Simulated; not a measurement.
InP: single-point calculation

System: InP (F-43m, 2 atoms in the cell).
Method: DFT, PBE, plane waves, PAW, no spin polarisation.

The structure was made by swapping elements on the sites of another compound; it need not be a known phase. Figures and captions count atoms from 1; the log counts them from 0 in places.

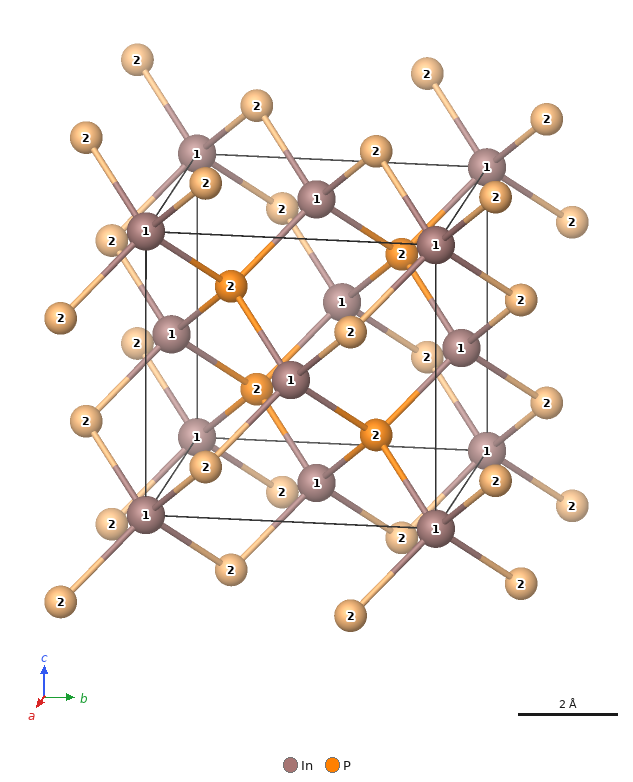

Figure 1. The input geometry (ball-and-stick view of the cell 4 times as large as that of the calculation, set on its symmetry axes, seen slightly off an axis; neighbours outside the cell are drawn fainter; atoms are numbered from 1 in the order of the input).

**The input**
```yaml
crystal:
  lattice:
    - [0.0, 2.980176896, 2.980176896]
    - [2.980176896, 0.0, 2.980176896]
    - [2.980176896, 2.980176896, 0.0]
  atoms:
    - { symbol: In, position: [0.0, 0.0, 0.0] }
    - { symbol: P, position: [0.75, 0.75, 0.75] }
basis:
  ecutwfc: 420
  xc_grid: 2
kpoints:
  mp_grid: { grid: [10, 10, 10] }
hamiltonian:
  xc: pbe
scf:
  occupations: { method: gaussian, width: 0.02 }
  mixing: { preconditioner: kerker }
output:
  forces: true
  eigenvalues: true
  stress: true
```

Run on 1 thread of Intel Xeon (Sapphire Rapids), 176 GiB of memory available, shared host.

Launch command:
```bash
dft run input.yaml --threads 1 --pin off --max-ram 2560MiB --backend cpu --events-out ev --progress --plain --runs-dir out
```

**Log**
```
Engine: dft, x86_64-unknown-linux-gnu
Pseudopotentials: kind: paw
Pseudopotential: In, paw, valence charge 13, recommended cutoff 420 eV (normal), In.paw
Pseudopotential: P, paw, valence charge 5, recommended cutoff 420 eV (normal), P.paw
Functional definition: PBE
  parameter kappa = 0.804
  parameter beta = 0.06672455060314922
  exchange = pbe_x(kappa = kappa, mu = beta*pi^2/3)
  correlation = pbe_c(beta = beta)
Crystal: 2 atoms, lattice volume = 52.937 Å³
Basis set: ecut = 420 eV, 1037 PW (Γ), exchange–correlation on 60×60×60 points (8 copies of the dense FFT grid, shifted against one another)
Bands: 13, of which v1, the nominal top of the filled ones, is band 9 counted from 1 (8 counted from 0)
Symmetry: 24 space group operations
Space group: F-43m (ITA 216), of the structure as read, at distance tolerance 3.8e-5 Å
k-points: 47 of 1000 (time reversal used)
Non-local potential: In, projectors of the file, l = 0: 2, l = 1: 2, l = 2: 2, l = 3: 2
Non-local potential: P, projectors of the file, l = 0: 2, l = 1: 2, l = 2: 2
PAW form: soft (Blöchl's): semilocal exchange-correlation on the pseudo side does not see the compensation charge
PAW one-centre angular grid: In, 590 points (default); XC on 64 Gauss nodes
PAW one-centre angular grid: P, 110 points (default); XC on 64 Gauss nodes
Initial density: superposition of atomic densities (neutral atoms: chi_scale 0, normalization atom), corrected by the library's trained network
Initial wavefunctions: pseudopotential atomic-orbital guess
Functional: x = pbe(κ = 0.804, μ = 0.2195149727645171), c = pbe(β = 0.06672455060314922)
SCF iter   1: F=—  HF=-6354.010574 eV  |F-HF|=—  |Δ(HF+E_count)|=         —  Δρ=1.95e-3  dr2=4.54e-3  ethr=1.77e-3  ⟨swp⟩=6.7  Hψ=4202  notcnv=0
SCF iter   2: F=—  HF=-6354.008383 eV  |F-HF|=—  |Δ(HF+E_count)|=   2.19e-3  Δρ=1.24e-3  dr2=1.42e-3  ethr=2.52e-5  ⟨swp⟩=2.1  Hψ=1590  notcnv=0
SCF iter   3: F=—  HF=-6354.008209 eV  |F-HF|=—  |Δ(HF+E_count)|=   1.74e-4  Δρ=4.83e-4  dr2=2.47e-4  ethr=7.88e-6  ⟨swp⟩=2.5  Hψ=1065  notcnv=0
SCF iter   4: F=—  HF=-6354.008272 eV  |F-HF|=—  |Δ(HF+E_count)|=   6.24e-5  Δρ=3.08e-4  dr2=5.88e-5  ethr=1.37e-6  ⟨swp⟩=2.1  Hψ=731  notcnv=0
SCF iter   5: F=—  HF=-6354.008337 eV  |F-HF|=—  |Δ(HF+E_count)|=   6.57e-5  Δρ=1.20e-4  dr2=6.52e-6  ethr=3.26e-7  ⟨swp⟩=2.0  Hψ=1060  notcnv=0
SCF iter   6: F=—  HF=-6354.008338 eV  |F-HF|=—  |Δ(HF+E_count)|=   7.64e-7  Δρ=4.22e-5  dr2=7.27e-7  ethr=3.62e-8  ⟨swp⟩=2.0  Hψ=1013  notcnv=0
SCF iter   7: F=-6354.008338 eV  HF=-6354.008338 eV  |F-HF|=1.28e-9  |Δ(HF+E_count)|=   2.94e-8  Δρ=5.12e-6  dr2=1.13e-8  ethr=5.56e-10  ⟨swp⟩=4.9  Hψ=3276  notcnv=0
SCF 1 converged in 7 iterations: F = -6354.008338 eV  dr2 = 1.13e-8
  greatest PAW one-centre occupation: 0.981 electrons in one spin orbital (limit 2), on the In atom at site 0 (counted from 0), in its partial waves of l = 2
```

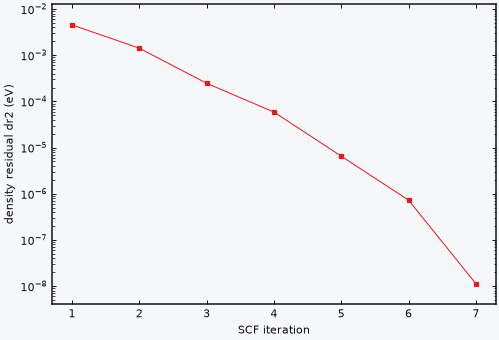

Figure 2. Convergence of the self-consistent field: density residual dr2 against the SCF iteration. The residual falls at every step.

```
SCF converged after 7 iterations
Free energy (F): -6354.008338 eV
Harris-Foulkes:  -6354.008338 eV  (|F-HF|=1.28e-9)
Internal energy: -6354.008338 eV  (E = F + TS)
E sigma→0 (E₀):  -6354.008338 eV
Fermi energy:    6.592809 eV
--- Per-component energies (eV) ---
  E_band       = -61.266803
  E_kinetic    = 312.180437
  E_local      = -1428.549930  (includes V_loc(G=0)·N_el)
  E_nonlocal   = 401.286701
  E_hartree    = 562.556596
  E_xc         = -275.994967
  E_vxc        = -159.055460  (∫ρ·V_xc dr)
  E_paw        = -4725.127038  (= ΣΔE_a)
  E_vpaw       = -312.244774  (= ΣTr[D̂ρ^β])
  E_aug_tail   = 0.000028  (compensation charges beyond the density's cutoff)
  E_ewald      = -1200.360166
  E_smearing   = -0.000000  (= −TS)
  E_closure    = -0.000000  (closes the sum)
  Σ components = -6354.008338   (vs F -6354.008338, Δ=0.00e0)
--- Forces (eV/Å), atoms counted from 1 ---
  atom   1  In    -0.00000000     0.00000000    -0.00000000
  atom   2  P      0.00000000    -0.00000000    -0.00000000
  max |Σ_I F_I| component: 1.48e-16 eV/Å
--- Stress (GPa, compression-positive) ---
       -0.028213       0.000000       0.000000
        0.000000      -0.028213       0.000000
       -0.000000       0.000000      -0.028213
  P = ⅓ Tr σ = -0.0282 GPa (-0.282 kbar)
--- Band table (eV; the first three rows and the last of 47) ---
  k-point 0: bands = ["-7.7215", "-7.7215", "-7.7215", "-7.5930", "-7.5930", "-4.8112", "6.3722", "6.3722", "6.3722", "6.8124", "10.4595", "10.4595", "10.4595"]
  k-point 1: bands = ["-7.7314", "-7.7173", "-7.7173", "-7.5929", "-7.5929", "-4.7053", "5.1852", "6.2587", "6.2587", "7.6675", "10.5029", "10.6343", "10.6343"]
  k-point 2: bands = ["-7.7566", "-7.7073", "-7.7073", "-7.5920", "-7.5920", "-4.4016", "3.7286", "5.9990", "5.9990", "8.0436", "10.9894", "10.9894", "11.0513"]
  k-point 46: bands = ["-7.8512", "-7.6671", "-7.6402", "-7.6124", "-7.5777", "-2.5944", "0.9608", "3.6781", "3.7259", "10.1623", "10.2575", "12.3862", "12.9039"]
```

**Key numbers**

| quantity | value |
| --- | --- |
| outcome | converged |
| space group (tolerance 0.01 Å) | F-43m (216) |
| electrons treated | 18 |
| free energy | −6354.0083 eV |
| Fermi energy | 6.593 eV |
| gap on the k-point mesh | 0.44 eV |
| pressure | −0.03 GPa |
| largest force (length of the vector) | under 0.001 eV/Å |
| wall time | 4 s |
| peak memory | 0.39 GiB |

**Remarks**

Settings chosen away from the usual ones: basis.xc_grid set to 2; scf.mixing.preconditioner set to kerker.
